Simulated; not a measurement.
# Single-point calculation of Mo

Mo (Im-3m, 6 atoms in the cell), computed with DFT PBEsol, scalar-relativistic, plane waves, PAW, no spin polarisation.

The structure derives from an entry of the Crystallography Open Database. It belongs to a series of runs on one base structure; here: the relaxed cell repeated 6 times. Figures and captions count atoms from 1; the log counts them from 0 in places.

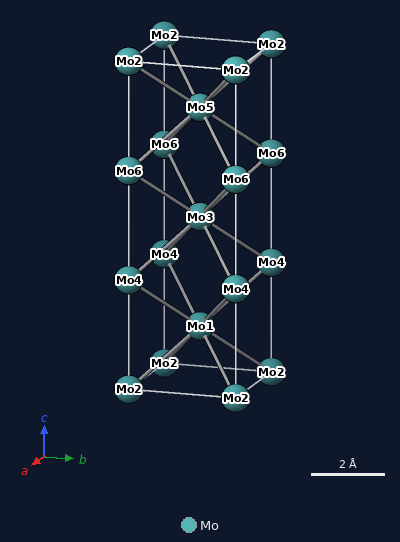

**Figure 1.** The structure (ball-and-stick view of the cell of the calculation, seen slightly off an axis; atoms are numbered from 1 in the order of the input). Near neighbours in the crystal (not all of them lie inside the picture): Mo has 8 Mo at 2.71 Å.

**Key numbers**

| quantity | value |
| --- | --- |
| outcome | converged |
| space group (tolerance 0.01 Å) | Im-3m (229) |
| electrons treated | 84 |
| free energy | −29384.8401 eV |
| Fermi energy | 21.479 eV |
| gap on the k-point mesh | none (metallic) |
| pressure | 0.12 GPa |
| largest force (length of the vector) | under 0.001 eV/Å |
| hardware | 2 threads of AMD EPYC (Zen 3), 189 GiB of memory available, shared host |
| wall time | 79 s (CPU time 2.1 min) |
| peak memory | 0.87 GiB |

**Input file**
```yaml
crystal:
  lattice:
    - [-3.1293068544, 0.0, 0.0]
    - [0.0, -3.1293068544, 0.0]
    - [0.0, 0.0, 9.3879205631]
  atoms:
    - { symbol: Mo, position: [0.5, 0.5, 0.1666666667] }
    - { symbol: Mo, position: [0.0, 0.0, 0.0] }
    - { symbol: Mo, position: [0.5, 0.5, 0.5] }
    - { symbol: Mo, position: [0.0, 0.0, 0.3333333333] }
    - { symbol: Mo, position: [0.5, 0.5, 0.8333333333] }
    - { symbol: Mo, position: [0.0, 0.0, 0.6666666667] }
basis:
  ecutwfc: 420
kpoints:
  mp_grid: { grid: [19, 19, 7] }
hamiltonian:
  xc: pbesol
scf:
  occupations: { method: gaussian, width: 0.15 }
output:
  forces: true
  stress: true
  eigenvalues: true
  write_density: true
  write_potential: true
  elf: true
  volumetric_format: npy
```

Launched with:
```bash
dft run input.yaml --threads 2 --pin off --max-ram 5120MiB --backend cpu --events-out ev --progress --plain --runs-dir out
```

**The program's output**
```
Engine: dft, x86_64-unknown-linux-gnu
Pseudopotentials: kind: paw
Pseudopotential: Mo, paw, valence charge 14, recommended cutoff 420 eV (normal), Mo.paw
Functional definition: PBEsol
  exchange = pbesol_x
  correlation = pbesol_c
Crystal: 6 atoms, lattice volume = 91.932 Å³
Basis set: ecut = 420 eV, 1831 PW (Γ), exchange–correlation on 48×48×128 points (8 copies of the dense FFT grid, shifted against one another)
Bands: 51, of which v1, the nominal top of the filled ones, is band 42 counted from 1 (41 counted from 0)
Symmetry: 96 space group operations
Space group: Im-3m (ITA 229), of the structure as read, at distance tolerance 4.5e-5 Å
k-points: 220 of 2527
Non-local potential: Mo, projectors of the file, l = 0: 3, l = 1: 2, l = 2: 2, l = 3: 1
PAW form: soft (Blöchl's): semilocal exchange-correlation on the pseudo side does not see the compensation charge
PAW frozen core: Mo, regenerated for the run's functional, and the local potential with it (the file was generated under x = pbe(κ = 0.804, μ = 0.2195149727645171), c = pbe(β = 0.06672455060314922))
PAW one-centre angular grid: Mo, 590 points (default); XC on 64 Gauss nodes
Initial density: superposition of atomic densities (neutral atoms: chi_scale 0, normalization atom), corrected by the library's trained network
Initial wavefunctions: pseudopotential atomic-orbital guess
Functional: x = pbesol(κ = 0.804, μ = 0.12345679012345678), c = pbesol(β = 0.046)
SCF iter   1: F=—  HF=-29384.847447 eV  |F-HF|=—  |Δ(HF+E_count)|=         —  Δρ=6.14e-3  dr2=2.36e-2  ethr=1.77e-3  ⟨swp⟩=4.4  Hψ=36428  notcnv=0
preconditioner: auto → Kerker (q_TF=auto, 2.688 Å⁻¹)  [metal: Δε(μ)=0.002 eV  Ē_g=4.425 eV  σ=0.150 eV  W_gap=0.01  n_scr=28 (ndim 8)  ℏωp=23.2 eV  f_vac=0.000  D(μ)=3.68/eV (n_scr^D=28)]
SCF iter   2: F=—  HF=-29384.842301 eV  |F-HF|=—  |Δ(HF+E_count)|=   5.15e-3  Δρ=3.29e-3  dr2=6.37e-3  ethr=2.81e-5  ⟨swp⟩=2.4  Hψ=20049  notcnv=0
SCF iter   3: F=—  HF=-29384.840154 eV  |F-HF|=—  |Δ(HF+E_count)|=   2.15e-3  Δρ=3.30e-4  dr2=5.91e-5  ethr=7.58e-6  ⟨swp⟩=2.0  Hψ=14630  notcnv=0
SCF iter   4: F=—  HF=-29384.840140 eV  |F-HF|=—  |Δ(HF+E_count)|=   1.37e-5  Δρ=5.50e-5  dr2=1.37e-6  ethr=7.03e-8  ⟨swp⟩=2.6  Hψ=17429  notcnv=0
iter 5 did not close the SCF: its close was put off for the readings that it lacked (scf_convergence_deferred on its scf_iter line)
SCF iter   5: F=-29384.840140 eV  HF=-29384.840140 eV  |F-HF|=1.46e-9  |Δ(HF+E_count)|=   1.70e-8  Δρ=6.91e-6  dr2=1.25e-8  ethr=1.63e-9  ⟨swp⟩=1.1  Hψ=10944  notcnv=0
SCF iter   6: F=-29384.840140 eV  HF=-29384.840140 eV  |F-HF|=4.37e-11  |Δ(HF+E_count)|=   4.66e-9  Δρ=1.02e-6  dr2=2.31e-10  ethr=1.49e-11  ⟨swp⟩=7.6  Hψ=60479  notcnv=0
SCF 1 converged in 6 iterations: F = -29384.840140 eV  dr2 = 2.31e-10
  greatest PAW one-centre occupation: 0.999 electrons in one spin orbital (limit 2), on the Mo atom at site 5 (counted from 0), in its partial waves of l = 0
```

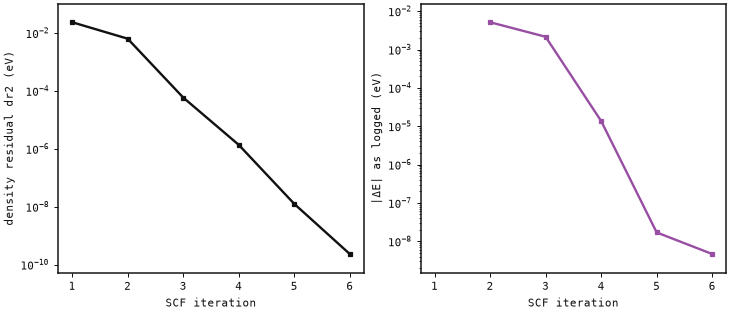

**Figure 2.** Convergence of the self-consistent field: density residual dr2 and size of the energy change against the SCF iteration. The residual falls at every step.

```
SCF converged after 6 iterations
Free energy (F): -29384.840140 eV
Harris-Foulkes:  -29384.840140 eV  (|F-HF|=4.37e-11)
Internal energy: -29384.798318 eV  (E = F + TS)
E sigma→0 (E₀):  -29384.819229 eV
Entropy (-TS):   -0.041822 eV (-6.970 meV/atom)
Fermi energy:    21.479211 eV
--- Per-component energies (eV) ---
  E_band       = -298.074651
  E_kinetic    = 2649.799807
  E_local      = -4623.517764  (includes V_loc(G=0)·N_el)
  E_nonlocal   = 867.340342
  E_hartree    = 1526.386061
  E_xc         = -1096.337938
  E_vxc        = -1373.368339  (∫ρ·V_xc dr)
  E_paw        = -18863.020705  (= ΣΔE_a)
  E_vpaw       = -871.101335  (= ΣTr[D̂ρ^β])
  E_aug_tail   = 0.000247  (compensation charges beyond the density's cutoff)
  E_ewald      = -9846.704164
  E_core_change = 1.255796  (= ΣΔE_core)
  E_smearing   = -0.041822  (= −TS)
  E_closure    = 0.000000  (closes the sum)
  Σ components = -29384.840140   (vs F -29384.840140, Δ=0.00e0)
--- Forces (eV/Å), atoms counted from 1 ---
  atom   1  Mo    -0.00000000    -0.00000000     0.00000000
  atom   2  Mo     0.00000000    -0.00000000     0.00000000
  atom   3  Mo     0.00000000     0.00000000     0.00000000
  atom   4  Mo     0.00000000     0.00000000     0.00000000
  atom   5  Mo    -0.00000000    -0.00000000     0.00000000
  atom   6  Mo    -0.00000000    -0.00000000     0.00000000
  max |Σ_I F_I| component: 2.74e-27 eV/Å
--- Stress (GPa, compression-positive) ---
        0.102845       0.000000       0.000000
       -0.000000       0.102845      -0.000000
       -0.000000       0.000000       0.153413
  P = ⅓ Tr σ = 0.1197 GPa (1.197 kbar)
--- Band table (eV; the first three rows and the last of 220) ---
  k-point 0: bands = ["-39.7358", "-39.5991", "-39.5991", "-39.3531", "-39.3531", "-39.2453", "-13.9987", "-13.9986", "-13.9986", "-13.9574", "-13.9574", "-13.7352", "-13.7352", "-13.7352", "-13.7352", "-13.4501", "-13.4501", "-13.2186", "-13.2186", "-13.2186", "-13.2186", "-12.9677", "-12.9676", "-12.9676", "14.1279", "15.8466", "15.8467", "16.2703", "16.2703", "17.1495", "17.1495", "17.4823", "17.4823", "20.0604", "20.0604", "20.0604", "20.1701", "20.1701", "20.1701", "20.1701", "20.5610", "20.5610", "21.1362", "21.1362", "22.1908", "22.1908", "22.1908", "22.1908", "23.1458", "23.1460", "23.7995"]
  k-point 1: bands = ["-39.7327", "-39.6321", "-39.5638", "-39.3840", "-39.3255", "-39.2476", "-13.9994", "-13.9927", "-13.9927", "-13.9808", "-13.9222", "-13.8000", "-13.8000", "-13.6648", "-13.6648", "-13.5524", "-13.3463", "-13.2872", "-13.2872", "-13.1561", "-13.1561", "-12.9804", "-12.9731", "-12.9731", "14.1800", "15.7852", "15.8739", "15.8927", "16.7502", "16.8101", "17.1804", "17.5349", "17.7059", "20.0059", "20.0566", "20.0566", "20.0831", "20.0921", "20.0921", "20.2920", "20.2920", "20.8585", "21.1109", "21.4493", "21.7278", "21.7278", "22.7071", "22.7071", "23.0746", "23.1704", "23.3853"]
  k-point 2: bands = ["-39.7233", "-39.6618", "-39.5270", "-39.4175", "-39.3015", "-39.2544", "-14.0008", "-13.9944", "-13.9751", "-13.9751", "-13.8738", "-13.8577", "-13.8577", "-13.6489", "-13.5903", "-13.5903", "-13.3603", "-13.3603", "-13.2461", "-13.1009", "-13.1009", "-13.0175", "-12.9897", "-12.9897", "14.3341", "15.3268", "15.9554", "16.0283", "16.5193", "16.8477", "17.1858", "17.8046", "17.9632", "19.4591", "20.0470", "20.0470", "20.0501", "20.0501", "20.1511", "20.4641", "20.4641", "20.6190", "21.3225", "21.3225", "21.6387", "21.7941", "22.8672", "22.9689", "23.2432", "23.2682", "23.2682"]
  k-point 219: bands = ["-39.4445", "-39.4415", "-39.4414", "-39.4386", "-39.4245", "-39.4243", "-14.3943", "-14.3899", "-14.3397", "-14.3369", "-13.8473", "-13.7933", "-13.7852", "-13.6740", "-13.6664", "-13.6108", "-13.5456", "-13.5309", "-13.5058", "-13.4944", "-13.1116", "-13.1114", "-13.0585", "-13.0555", "16.4568", "16.4632", "16.7774", "16.7780", "17.9659", "17.9747", "17.9840", "17.9948", "18.4822", "18.6374", "18.6540", "18.9226", "18.9446", "19.0525", "21.4587", "21.4770", "21.9424", "22.0034", "23.2748", "23.3161", "23.3742", "23.4027", "23.8527", "23.8699", "23.9330", "23.9569", "23.9572"]
```

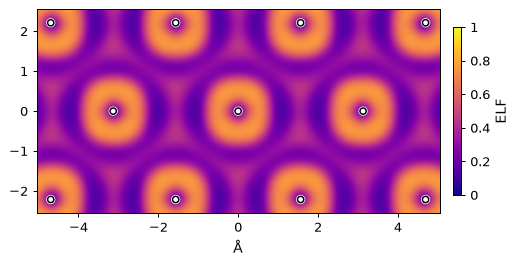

**Figure 3.** Electron localisation function on the (11̄0) plane of the calculation cell. Circles mark the nuclei in the plane (Mo). Atoms in the plane: Mo. Mo–Mo (2.71 Å): the ELF is about 0.30 at the midpoint (no localised pair between them). The strong features right at Mo lie inside the PAW spheres (semicore, d or f shells) and say nothing about bonding. In a PAW calculation such maps are meaningful between the atoms, not at the nuclei.

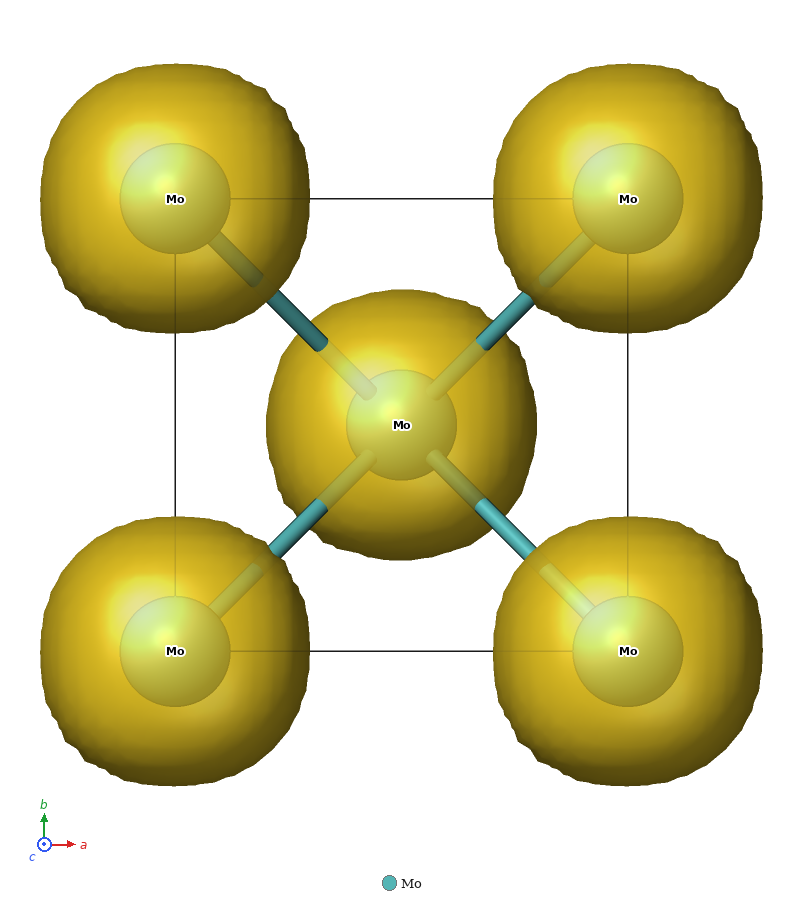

**Figure 4.** Isosurface of the valence pseudo-density at 0.8 e/Å³ (yellow), seen along the c axis. Sticks mark near contacts. The outline is the calculation cell. At this value the density breaks into separate islands; it holds about 70 % of the electrons treated as valence (semicore included). It is pinched off along the Mo–Mo (2.71 Å) contacts. On the grid the lowest density along these lines, outside the cores, is 0.39 e/Å³ (Mo–Mo, 2.71 Å).
